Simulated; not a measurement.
# Exchange in NiO, computed in two ways

NiO, cubic, space group Fm3̄m (No. 225), with a = 4.172 Å. Both sets of couplings belong to the same antiferromagnetic state, computed with LDA+U (a plane-wave cutoff of 420 eV and 12 × 12 × 6 k-points for the magnetic cell of 4 atoms), with U = 6 eV on Ni d. One comes from small turns of the moments, whose directions were held while everything else could respond; the other from the magnetic force theorem: the moments turn rigidly by small angles and nothing else responds. Energies follow E = −Σ J(ij) e(i)·e(j) with each pair counted twice, so J > 0 favours parallel moments.

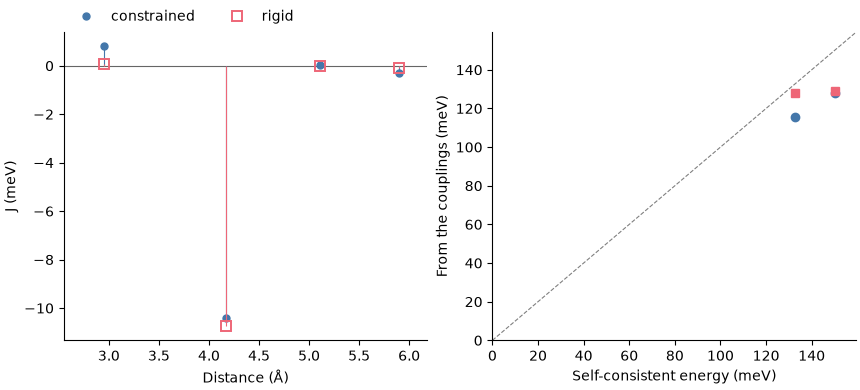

At 4.17 Å, where coupling is strongest, J is −10.4 meV with constrained and −10.8 meV with rigid moments. The second plot sets the energies of two other collinear orders, as the couplings predict them, against self-consistent runs (all per magnetic atom and from this state). The constrained set is off by 22.2 meV at most, the rigid one by 21.3 meV, and the rigid set is closer for every order, which can also be errors that cancel. Rigid moments are the cheaper approximation; they can miss the size of a coupling and at times its sign. The measured Néel temperature is about 523 K (arXiv:1210.6675).

Run times and hardware (LDA+U, spin-polarised, NiO, cutoff 420 eV), all on 2 threads of Arm Neoverse V1, shared host:

| run | atoms | k-mesh | runs | wall time |
| --- | --- | --- | --- | --- |
| SCF | 2 | 12×12×12 | 1 | 7 s |
| SCF | 4 | 12×6×12 | 1 | 5.4 s |
| SCF, exchange couplings and bands, from a saved state | 4 | 12×12×6 | 2 | 66 s to 29 min each |

Each time is that of one step. Some steps read the files of earlier runs, which need not all be listed here.
